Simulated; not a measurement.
# Direct or indirect: CsBr (Pm-3m)

```cif
data_structure
_symmetry_space_group_name_H-M 'Pm-3m'
_symmetry_Int_Tables_number 221
_cell_length_a 4.2860
_cell_length_b 4.2860
_cell_length_c 4.2860
_cell_angle_alpha 90.000
_cell_angle_beta 90.000
_cell_angle_gamma 90.000
_cell_volume 78.73
loop_
_atom_site_label
_atom_site_type_symbol
_atom_site_symmetry_multiplicity
_atom_site_Wyckoff_symbol
_atom_site_fract_x
_atom_site_fract_y
_atom_site_fract_z
_atom_site_occupancy
Cs1 Cs 1 a 0.00000 0.00000 0.00000 1
Br1 Br 1 b 0.50000 0.50000 0.50000 1
```

Method: PBE, independent particles, without spin-orbit coupling, line width 0.15 eV (Gaussian). The band structure gives a fundamental gap of 4.53 eV. The spectrum of vertical transitions near the edge:

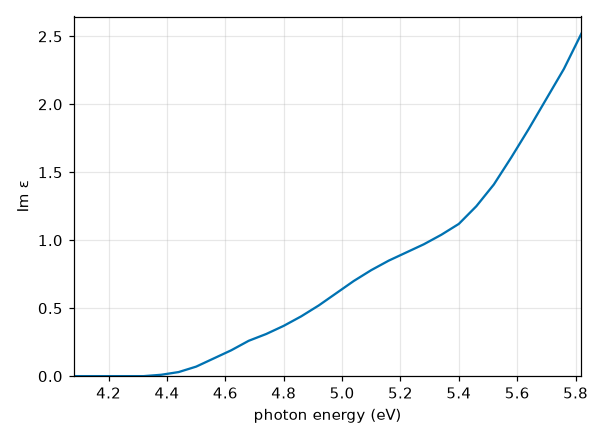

Question: Is the gap direct or indirect, and about where do vertical transitions set in?

Answer: Direct: the band path has its least direct gap at the fundamental one, 4.53 eV, and the curves rise from there. Lines are broadened by 0.15 eV, which spreads the edge.

Run times and hardware (PBE, CsBr, 2 atoms, k-mesh 5×5×5, cutoff 420 eV), all on 4 threads of Arm Neoverse N1, shared host:

| run | dense mesh | wall time |
| --- | --- | --- |
| SCF and bands | – | 1.1 s |
| SCF and optical response | 8×8×8 | 11 s |

[Logs are printed without paths, hosts, clocks, repeated set-up lines and the standing remarks that a program may print on its own settings, such as how far it seeks lower states.]
